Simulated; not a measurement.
# C (Fd-3m): Ag_C, q = −1

One charge state (−1) of a substitutional impurity in C (Fd-3m), run in a cell of 128 host atoms with 1 C taken out and 1 Ag put in.

Main program and level: unnamed code; plane-wave PAW DFT, PBEsol; relaxation and single points of a defect supercell at fixed charge in a uniform background.

## 1. Set-up

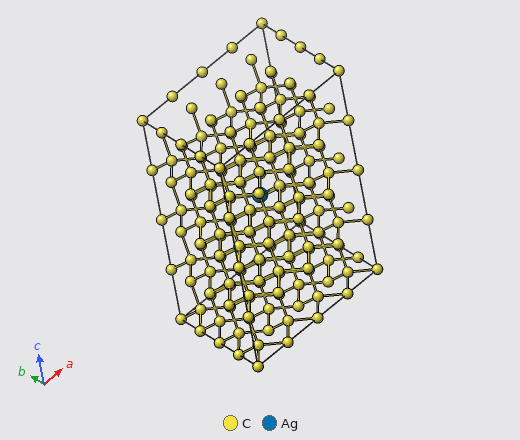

The starting structure, seen slightly off an axis (carbon yellow, silver blue). Bonds to atoms that aren't drawn are left out. Some periodic images of atoms are drawn too.

The cell holds 128 atoms: 127 C and 1 Ag. Its edges and angles: a = 10.052 Å, b = 10.052 Å, c = 10.052 Å, α = 60.0°, β = 60.0°, γ = 60.0°. It derives from C (space group Fd-3m). Nearest the centre at fractional (0.500, 0.500, 0.500): Ag85 at 0.00 Å, C86 at 1.54 Å, C54 at 1.54 Å, C78 at 1.54 Å, C84 at 1.54 Å, C53 at 2.51 Å, C55 at 2.51 Å, C83 at 2.51 Å. The cell carries charge −1.

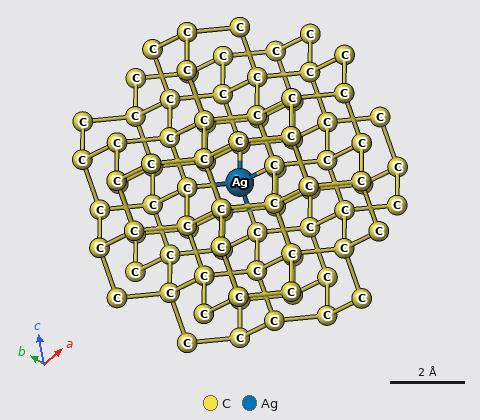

The atoms within 5 Å of the centre.

Screening for the image-charge correction: ε∞ = 5.87, ε0 = 5.87, from a response run on this crystal (DFPT, PBEsol) at that run's own cell.

The cell's shortest repeat is 10.1 Å.

## 2. Relaxation, PBEsol

Random displacements of about 0.05 Å break the site symmetry at the start, so that the relaxation can reach a distorted minimum if there is one. Forces are taken at one point at (¼, ¼, ¼). The cell holds 1 electron more than the neutral one, with a uniform background that keeps it neutral on the whole.

A first try with fixed occupations did not converge (80 cycles in all, 68 s). This run has a Fermi–Dirac width of 0.01 eV.

qm1.relax_smeared/input.yaml

```yaml
crystal:
  lattice:
    - [0.0, 7.10752372, 7.10752372]
    - [7.10752372, 0.0, 7.10752372]
    - [7.10752372, 7.10752372, 0.0]
  atoms:
    - { symbol: C, position: [0.0, 0.0, 0.0] }
    - { symbol: C, position: [0.0625, 0.0625, 0.0625] }
[... 19 atom lines left out ...]
    - { symbol: C, position: [0.0625, 0.5625, 0.5625] }
[... 1 atom line left out ...]
    - { symbol: C, position: [0.0625, 0.5625, 0.8125] }
[... 21 atom lines left out ...]
    - { symbol: C, position: [0.3125, 0.3125, 0.5625] }
    - { symbol: C, position: [0.25, 0.25, 0.75] }
    - { symbol: C, position: [0.3125, 0.3125, 0.8125] }
[... 3 atom lines left out ...]
    - { symbol: C, position: [0.3125, 0.5625, 0.3125] }
    - { symbol: C, position: [0.25, 0.5, 0.5] }
    - { symbol: C, position: [0.3125, 0.5625, 0.5625] }
    - { symbol: C, position: [0.25, 0.5, 0.75] }
    - { symbol: C, position: [0.3125, 0.5625, 0.8125] }
[... 2 atom lines left out ...]
    - { symbol: C, position: [0.25, 0.75, 0.25] }
    - { symbol: C, position: [0.3125, 0.8125, 0.3125] }
    - { symbol: C, position: [0.25, 0.75, 0.5] }
    - { symbol: C, position: [0.3125, 0.8125, 0.5625] }
    - { symbol: C, position: [0.25, 0.75, 0.75] }
[... 6 atom lines left out ...]
    - { symbol: C, position: [0.5625, 0.0625, 0.5625] }
[... 1 atom line left out ...]
    - { symbol: C, position: [0.5625, 0.0625, 0.8125] }
[... 3 atom lines left out ...]
    - { symbol: C, position: [0.5625, 0.3125, 0.3125] }
    - { symbol: C, position: [0.5, 0.25, 0.5] }
    - { symbol: C, position: [0.5625, 0.3125, 0.5625] }
    - { symbol: C, position: [0.5, 0.25, 0.75] }
    - { symbol: C, position: [0.5625, 0.3125, 0.8125] }
[... 1 atom line left out ...]
    - { symbol: C, position: [0.5625, 0.5625, 0.0625] }
    - { symbol: C, position: [0.5, 0.5, 0.25] }
    - { symbol: C, position: [0.5625, 0.5625, 0.3125] }
    - { symbol: Ag, position: [0.5, 0.5, 0.5] }
    - { symbol: C, position: [0.5625, 0.5625, 0.5625] }
    - { symbol: C, position: [0.5, 0.5, 0.75] }
    - { symbol: C, position: [0.5625, 0.5625, 0.8125] }
[... 1 atom line left out ...]
    - { symbol: C, position: [0.5625, 0.8125, 0.0625] }
    - { symbol: C, position: [0.5, 0.75, 0.25] }
    - { symbol: C, position: [0.5625, 0.8125, 0.3125] }
    - { symbol: C, position: [0.5, 0.75, 0.5] }
    - { symbol: C, position: [0.5625, 0.8125, 0.5625] }
[... 7 atom lines left out ...]
    - { symbol: C, position: [0.8125, 0.0625, 0.5625] }
[... 4 atom lines left out ...]
    - { symbol: C, position: [0.75, 0.25, 0.25] }
    - { symbol: C, position: [0.8125, 0.3125, 0.3125] }
    - { symbol: C, position: [0.75, 0.25, 0.5] }
    - { symbol: C, position: [0.8125, 0.3125, 0.5625] }
    - { symbol: C, position: [0.75, 0.25, 0.75] }
[... 2 atom lines left out ...]
    - { symbol: C, position: [0.8125, 0.5625, 0.0625] }
    - { symbol: C, position: [0.75, 0.5, 0.25] }
    - { symbol: C, position: [0.8125, 0.5625, 0.3125] }
    - { symbol: C, position: [0.75, 0.5, 0.5] }
[... 5 atom lines left out ...]
    - { symbol: C, position: [0.75, 0.75, 0.25] }
[... 4 atom lines left out ...]
    - { symbol: C, position: [0.8125, 0.8125, 0.8125] }
  host:
    repeats: [4, 4, 4]
    atoms:
      - { symbol: C, position: [0.0, 0.0, 0.0] }
      - { symbol: C, position: [0.25, 0.25, 0.25] }
total_charge: -1
basis:
  ecutwfc: 420
  xc_grid: 2
hamiltonian:
  xc: pbesol
  pseudopotentials: { kind: paw, paw: { folder: soft_1 }, xc_functional: pbe }
kpoints:
  mp_grid: { grid: [1, 1, 1], shift: [0.25, 0.25, 0.25] }
scf:
  occupations: { method: fermi_dirac, width: 0.01 }
  max_iter: 80
output:
  forces: true
  charged_corrections:
    epsilon: 5.87
    static_epsilon: 5.87
    defect_position: [0.5, 0.5, 0.5]
relax:
  f_tol: 0.02
  max_steps: 80
  random_displacement: { amplitude: 0.05, seed: 3625 }
checkpoint:
  write: "../qm1.relax_smeared.run"
  compress: false
  write_wavefunctions: true
  write_every: 100000
```

Run with:

```console
> dft run input.yaml --threads 4 --pin off --max-ram 7536MiB --backend cpu --events-out ev --progress --plain --runs-dir out
```

Numbers of over 12 decimals in the logs are rounded to 6 here.

Output:

```text
[... repeated set-up lines and file paths are left out, and long positions are rounded to six places ...]
Engine: dft, aarch64-unknown-linux-gnu
Pseudopotentials: kind: paw
Pseudopotential: C, paw, valence charge 4, recommended cutoff 420 eV (normal), soft_1/C.paw
Pseudopotential: Ag, paw, valence charge 19, recommended cutoff 420 eV (normal), soft_1/Ag.paw
Functional definition: PBEsol
  exchange = pbesol_x
  correlation = pbesol_c
Crystal: 128 atoms, lattice volume = 718.100 Å³
Basis set: ecut = 420 eV, 14163 PW (Γ), exchange–correlation on 144×144×144 points (8 copies of the dense FFT grid, shifted against one another)
Bands: 392, of which v1, the nominal top of the filled ones, is band 264 counted from 1 (263 counted from 0)
Symmetry: 1 space group operations
k-points: 1
Non-local potential: C, projectors of the file, l = 0: 2, l = 1: 2, l = 2: 1
Non-local potential: Ag, projectors of the file, l = 0: 3, l = 1: 2, l = 2: 2, l = 3: 1
PAW form: soft (Blöchl's): semilocal exchange-correlation on the pseudo side does not see the compensation charge
PAW frozen core: C, regenerated for the run's functional, and the local potential with it (the file was generated under x = pbe(κ = 0.804, μ = 0.219515), c = pbe(β = 0.066725))
PAW frozen core: Ag, regenerated for the run's functional, and the local potential with it (the file was generated under x = pbe(κ = 0.804, μ = 0.219515), c = pbe(β = 0.066725))
PAW one-centre angular grid: C, 110 points (default); XC on 64 Gauss nodes
PAW one-centre angular grid: Ag, 590 points (default); XC on 64 Gauss nodes
Initial density: superposition of atomic densities (chi_scale 0.1, normalization cell, long waves kept (reshape's long-wave potential 0.34 eV rms))
Initial wavefunctions: pseudopotential atomic-orbital guess
Functional: x = pbesol(κ = 0.804, μ = 0.123457), c = pbesol(β = 0.046)
SCF iter   1: F=—  HF=-38832.868183 eV  |F-HF|=—  |Δ(HF+E_count)|=         —  Δρ=1.43e-1  dr2=1.14e2  ethr=3.10e-3  ⟨swp⟩=5.0  Hψ=1435  notcnv=0  defer=108
preconditioner: auto → Resta (q_TF=auto, 2.592 Å⁻¹)  ε∞=4.4  [insulator: Δε(μ)=0.336 eV  Ē_g=17.180 eV  σ=0.010 eV  W_gap=1.00  n_scr=180 (ndim 8)  ℏωp=31.6 eV  f_vac=0.000  D(μ)=0.00/eV (n_scr^D=0)  ε∞_Penn≈4.4]
SCF iter   2: F=—  HF=-38804.068264 eV  |F-HF|=—  |Δ(HF+E_count)|=    2.88e1  Δρ=7.83e-2  dr2=3.60e1  ethr=3.10e-3  ⟨swp⟩=3.0  Hψ=722  notcnv=0  defer=118
SCF iter   3: F=—  HF=-38791.076795 eV  |F-HF|=—  |Δ(HF+E_count)|=    1.30e1  Δρ=1.65e-2  dr2=2.10e0  ethr=3.10e-3  ⟨swp⟩=2.0  Hψ=721  notcnv=0  defer=118
SCF iter   4: F=—  HF=-38791.174090 eV  |F-HF|=—  |Δ(HF+E_count)|=   9.73e-2  Δρ=9.83e-3  dr2=5.59e-1  ethr=3.99e-4  ⟨swp⟩=2.0  Hψ=724  notcnv=0  defer=118
SCF iter   5: F=—  HF=-38791.095231 eV  |F-HF|=—  |Δ(HF+E_count)|=   7.89e-2  Δρ=6.61e-3  dr2=3.27e-1  ethr=1.06e-4  ⟨swp⟩=2.0  Hψ=544  notcnv=0  defer=118
SCF iter   6: F=—  HF=-38791.066674 eV  |F-HF|=—  |Δ(HF+E_count)|=   2.86e-2  Δρ=5.75e-3  dr2=2.79e-1  ethr=6.18e-5  ⟨swp⟩=2.0  Hψ=276  notcnv=0  defer=118
SCF iter   7: F=—  HF=-38791.039621 eV  |F-HF|=—  |Δ(HF+E_count)|=   2.71e-2  Δρ=4.00e-3  dr2=1.42e-1  ethr=5.29e-5  ⟨swp⟩=1.0  Hψ=274  notcnv=0  defer=118
SCF iter   8: F=—  HF=-38791.020831 eV  |F-HF|=—  |Δ(HF+E_count)|=   1.88e-2  Δρ=1.26e-3  dr2=1.56e-2  ethr=2.69e-5  ⟨swp⟩=2.0  Hψ=276  notcnv=0  defer=118
SCF iter   9: F=—  HF=-38791.019522 eV  |F-HF|=—  |Δ(HF+E_count)|=   1.31e-3  Δρ=1.18e-3  dr2=1.10e-2  ethr=2.96e-6  ⟨swp⟩=2.0  Hψ=538  notcnv=0  defer=118
SCF iter  10: F=—  HF=-38791.018873 eV  |F-HF|=—  |Δ(HF+E_count)|=   6.50e-4  Δρ=2.15e-4  dr2=5.12e-4  ethr=2.09e-6  ⟨swp⟩=2.0  Hψ=276  notcnv=0  defer=118
SCF iter  11: F=—  HF=-38791.018140 eV  |F-HF|=—  |Δ(HF+E_count)|=   7.32e-4  Δρ=2.25e-4  dr2=4.54e-4  ethr=9.69e-8  ⟨swp⟩=2.0  Hψ=393  notcnv=0  defer=118
SCF iter  12: F=-38791.018102 eV  HF=-38791.018109 eV  |F-HF|=6.32e-6  |Δ(HF+E_count)|=   3.18e-5  Δρ=3.04e-5  dr2=7.52e-6  ethr=1.89e-9  ⟨swp⟩=4.0  Hψ=1098  notcnv=0
SCF 1 converged in 12 iterations: F = -38791.018102 eV  dr2 = 7.52e-6
  greatest PAW one-centre occupation: 1.001 electrons in one spin orbital (limit 2), on the Ag atom at site 84 (counted from 0), in its partial waves of l = 1
relax step   1: F+E_penalty+E_count = -38791.01810218 eV  Δ(F+E_penalty+E_count) = +0.000e0 eV  max|allowed force component| = 2.100e1 eV/Å  Δτ_max = 0.0000 Å  (12 SCF iters, dr2 threshold 1.00e-5 eV, accepted)
[... the SCF cycles and remarks between the steps are left out from here to the last step ...]
relax step   2: F+E_penalty+E_count = -38808.72702386 eV  Δ(F+E_penalty+E_count) = -1.771e1 eV  max|allowed force component| = 8.719e0 eV/Å  Δτ_max = 0.1949 Å  (11 SCF iters, dr2 threshold 1.00e-4 eV, accepted)
relax step   3: F+E_penalty+E_count = -38814.10937218 eV  Δ(F+E_penalty+E_count) = -5.382e0 eV  max|allowed force component| = 2.026e0 eV/Å  Δτ_max = 0.2000 Å  (11 SCF iters, dr2 threshold 1.00e-4 eV, accepted)
relax step   4: F+E_penalty+E_count = -38814.44857932 eV  Δ(F+E_penalty+E_count) = -3.392e-1 eV  max|allowed force component| = 6.677e-1 eV/Å  Δτ_max = 0.1127 Å  (9 SCF iters, dr2 threshold 1.00e-4 eV, accepted)
relax step   5: F+E_penalty+E_count = -38814.44446862 eV  Δ(F+E_penalty+E_count) = +4.111e-3 eV  max|allowed force component| = 1.268e0 eV/Å  Δτ_max = 0.0643 Å  (6 SCF iters, dr2 threshold 2.79e-5 eV, rejected (line search))
relax step   6: F+E_penalty+E_count = -38814.54158358 eV  Δ(F+E_penalty+E_count) = -9.300e-2 eV  max|allowed force component| = 2.144e-1 eV/Å  Δτ_max = 0.0314 Å  (9 SCF iters, accepted)
relax step   7: F+E_penalty+E_count = -38814.54784823 eV  Δ(F+E_penalty+E_count) = -6.265e-3 eV  max|allowed force component| = 1.127e-1 eV/Å  Δτ_max = 0.0155 Å  (6 SCF iters, dr2 threshold 4.74e-6 eV, accepted)
relax step   8: F+E_penalty+E_count = -38814.54893657 eV  Δ(F+E_penalty+E_count) = -1.088e-3 eV  max|allowed force component| = 2.635e-2 eV/Å  Δτ_max = 0.0037 Å  (6 SCF iters, dr2 threshold 1.31e-6 eV, accepted)
SCF iter   1: F=—  HF=-38814.549725 eV  |F-HF|=—  |Δ(HF+E_count)|=         —  Δρ=1.53e-4  dr2=2.32e-4  ethr=8.47e-8  ⟨swp⟩=5.0  Hψ=893  notcnv=0  defer=118
SCF iter   2: F=—  HF=-38814.549675 eV  |F-HF|=—  |Δ(HF+E_count)|=   4.96e-5  Δρ=4.92e-5  dr2=2.05e-5  ethr=4.40e-8  ⟨swp⟩=2.0  Hψ=452  notcnv=0  defer=118
SCF iter   3: F=—  HF=-38814.549004 eV  |F-HF|=—  |Δ(HF+E_count)|=   6.71e-4  Δρ=2.37e-5  dr2=7.15e-6  ethr=3.89e-9  ⟨swp⟩=2.0  Hψ=282  notcnv=0  defer=118
SCF iter   4: F=—  HF=-38814.549003 eV  |F-HF|=—  |Δ(HF+E_count)|=   9.14e-7  Δρ=8.25e-6  dr2=9.70e-7  ethr=1.35e-9  ⟨swp⟩=2.0  Hψ=281  notcnv=0  defer=118
SCF iter   5: F=—  HF=-38814.549003 eV  |F-HF|=—  |Δ(HF+E_count)|=   1.90e-7  Δρ=4.06e-6  dr2=2.44e-7  ethr=1.84e-10  ⟨swp⟩=2.0  Hψ=537  notcnv=0  defer=118
SCF iter   6: F=-38814.549003 eV  HF=-38814.549003 eV  |F-HF|=1.41e-8  |Δ(HF+E_count)|=   2.76e-8  Δρ=9.38e-7  dr2=1.54e-8  ethr=1.89e-11  ⟨swp⟩=4.0  Hψ=925  notcnv=0
SCF 9 converged in 6 iterations: F = -38814.549003 eV  dr2 = 1.54e-8
relax step   9: F+E_penalty+E_count = -38814.54900300 eV  Δ(F+E_penalty+E_count) = -6.642e-5 eV  max|allowed force component| = 1.268e-2 eV/Å  Δτ_max = 0.0011 Å  (6 SCF iters, accepted)
NSCF: frozen V_eff on 1 k-points
the band table was solved once a step of the walk had ended and its energy, with any forces and stress, was formed, with the checks that follow a solve (1668 applications of the Hamiltonian). They found nothing against the state; [...]
SCF converged after 6 iterations
Free energy (F): -38814.549003 eV
Harris-Foulkes:  -38814.549003 eV  (|F-HF|=1.41e-8)
Internal energy: -38814.548995 eV  (E = F + TS)
E sigma→0 (E₀):  -38814.548999 eV
Entropy (-TS):   -0.000008 eV (-0.000 meV/atom)
Fermi energy:    16.473786 eV
--- Per-component energies (eV) ---
  E_band       = 2142.122568
  E_kinetic    = 11995.546881
  E_local      = -10090.575848  (includes V_loc(G=0)·N_el)
  E_nonlocal   = 2963.189115
  E_hartree    = 3240.190319
  E_xc         = -6214.098864
  E_vxc        = -7705.820528  (∫ρ·V_xc dr)
  E_paw        = -16097.357556  (= ΣΔE_a)
  E_vpaw       = -1500.600519  (= ΣTr[D̂ρ^β])
  E_aug_tail   = 0.002969  (compensation charges beyond the density's cutoff)
  E_ewald      = -24614.448513
  E_core_change = 3.002502  (= ΣΔE_core)
  E_smearing   = -0.000008  (= −TS)
  E_closure    = 0.000000  (closes the sum)
  E_deformation_potential = -22.170011  (in the stress; not in F)
  Σ components = -38814.549003   (vs F -38814.549003, Δ=0.00e0)
--- Forces (eV/Å), atoms counted from 1 ---
  atom   1  C     -0.00002845     0.00001886    -0.00010700
  atom   2  C      0.00024616     0.00012915    -0.00015517
  [... 50 atoms left out ...]
  atom  53  C     -0.00118601    -0.00026929     0.00055380
  atom  54  C      0.00029588     0.00290247    -0.00052854
  atom  55  C     -0.00007307    -0.00074520     0.00024175
  [... 5 atoms left out ...]
  atom  61  C      0.00026812    -0.00007783     0.00064831
  [... 16 atoms left out ...]
  atom  78  C      0.00583580    -0.00020730     0.00892856
  atom  79  C     -0.00292321     0.00038009    -0.00184219
  [... 4 atoms left out ...]
  atom  84  C     -0.00039717     0.00535946     0.00212877
  atom  85  Ag     0.00929180    -0.00678404    -0.00356283
  atom  86  C     -0.01268165    -0.00107826    -0.00435359
  atom  87  C      0.00097825     0.00099827     0.00159433
  [... 41 atoms left out ...]
  max |Σ_I F_I| component: 7.26e-5 eV/Å
--- Charged-cell corrections in eV (Makov–Payne, q = -1.000 e, ε = 5.870) ---
  F (periodic)     = -38814.549003  (uncorrected; the corrections below are reported, never added to it)
  E_corr1          = +0.395605  (monopole, q²α_M/2εL)
  F Makov-Payne    = -38814.153398  (F + E_corr1; no measured alignment; for a localised charge, not one spread in a band: unchecked)
  no potential alignment in this run, which stands beside a crystal: run the host's input off dft write-host-input, and read the two finished runs by dft place-levels (neither reads a slab, a wire or a sheet, whose cell leaves a vacuum)
--- Band table (eV) ---
  k-point 0: bands = ["-77.9890", "-41.6716", "-41.6086", "-41.4577", [... 384 left out ...] "24.7638", "24.7666", "24.7883", "24.8439"]
--- Relaxed structure (9 steps of the walk, 8 accepted, 0 SCFs on fresh bases) ---
  F+E_penalty+E_count = -38814.54900300 eV   max|allowed force component| = 1.268e-2 eV/Å
  atoms:
    - { symbol: C, position: [-0.000517, -4.5951131696928666e-5, 0.000387] }
    - { symbol: C, position: [0.061642, 0.062727, 0.063159] }
    [... 50 atoms left out ...]
    - { symbol: C, position: [0.240209, 0.500682, 0.501115] }
    - { symbol: C, position: [0.271565, 0.571937, 0.572350] }
    - { symbol: C, position: [0.245372, 0.499207, 0.751450] }
    [... 5 atoms left out ...]
    - { symbol: C, position: [0.245368, 0.751021, 0.499638] }
    [... 16 atoms left out ...]
    - { symbol: C, position: [0.571759, 0.271200, 0.583177] }
    - { symbol: C, position: [0.500910, 0.239836, 0.757865] }
    [... 4 atoms left out ...]
    - { symbol: C, position: [0.571728, 0.582733, 0.271712] }
    - { symbol: Ag, position: [0.499963, 0.501064, 0.501568] }
    - { symbol: C, position: [0.583078, 0.573996, 0.574410] }
    - { symbol: C, position: [0.503843, 0.500155, 0.752039] }
    [... 41 atoms left out ...]
```

Wall time 2.8 min (4 threads of Arm Neoverse V1, shared host); peak memory 1.9 GiB.

Step by step:

| step | energy less that of the first step (eV) | largest force component (eV/Å) |
| --- | --- | --- |
| 1 | 0.0000 | 21.0007 |
| 2 | -17.7089 | 8.7189 |
| 3 | -23.0913 | 2.0256 |
| 4 | -23.4305 | 0.6677 |
| 5 | -23.4264 | 1.2683 |
| 6 | -23.5235 | 0.2144 |
| 7 | -23.5297 | 0.1127 |
| 8 | -23.5308 | 0.0264 |
| 9 | -23.5309 | 0.0127 |

Relaxation step 5 was tried and not accepted.

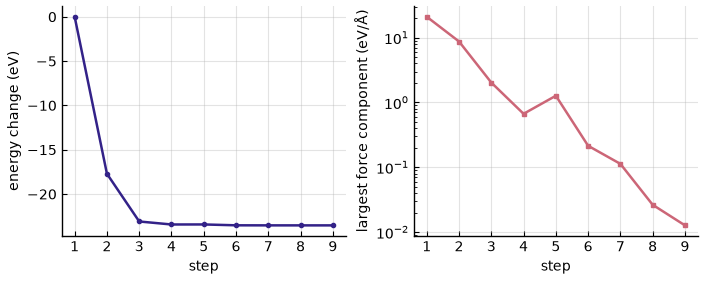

Energy and largest force along the relaxation.

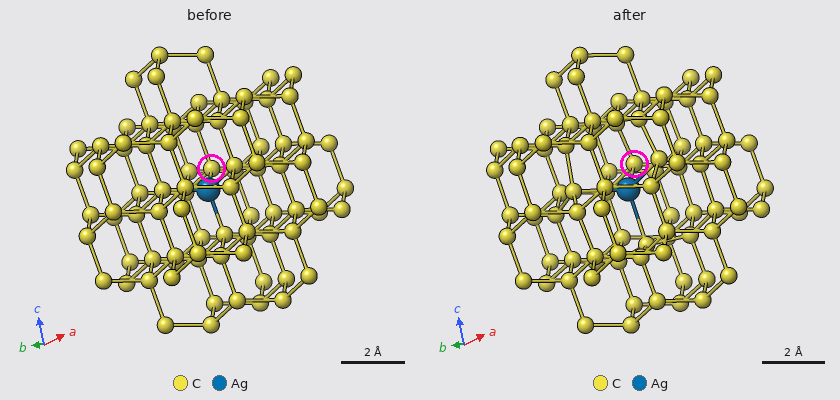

Before and after: the atoms that start within 5 Å of the centre. C86, which moves most, is ringed if it is among them.

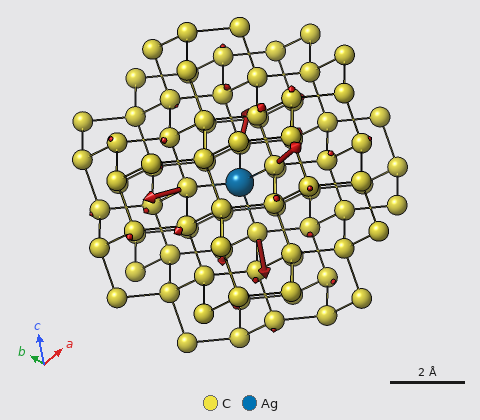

Displacements in the relaxation from the typed sites near the centre, exaggerated, the mean shift taken out; the longest in the cell stands for 0.37 Å.

The atoms that moved most (Å, from the sites as typed, ahead of the random displacement, the mean shift of all atoms taken out):

| atom | dx | dy | dz | length |
| --- | --- | --- | --- | --- |
| C86 | 0.163 | 0.231 | 0.231 | 0.365 |
| C78 | -0.150 | 0.213 | -0.224 | 0.344 |
| C84 | -0.149 | -0.224 | 0.213 | 0.343 |
| C54 | 0.134 | -0.221 | -0.221 | 0.340 |
| C117 | 0.022 | 0.062 | 0.062 | 0.091 |
| C79 | -0.020 | 0.063 | -0.063 | 0.091 |
| C91 | -0.020 | -0.062 | 0.062 | 0.091 |
| C53 | 0.009 | -0.061 | -0.061 | 0.087 |

The largest force component ends at 0.0127 eV/Å, within the tolerance of 0.02 eV/Å. The energy fell by 23.53 eV, counted from the randomly displaced start.

Neighbours of Ag85 at the end:

| atom | distance (Å) |
| --- | --- |
| C54 | 1.877 |
| C86 | 1.879 |
| C84 | 1.887 |
| C78 | 1.887 |
| C87 | 2.533 |
| C93 | 2.533 |
| C55 | 2.536 |
| C61 | 2.536 |
| C109 | 2.544 |
| C115 | 2.544 |
| C77 | 2.567 |
| C83 | 2.567 |
| C117 | 2.586 |

(Part 1 of 2 ends here.)

[Logs are printed without paths, hosts, clocks, repeated set-up lines and the standing remarks that a program may print on its own settings, such as how far it seeks lower states.]

[Hosts, paths, dates, database ids (printed as entryN), source tags and the programs' standing remarks are cut or masked in the printed files.]

[A defect's name tells the site on which it was built; relaxed atoms can leave that site.]

[For some hosts the program warned that the k-mesh of the response run may be too coarse for force constants and the static dielectric constant; such warnings are not shown here.]
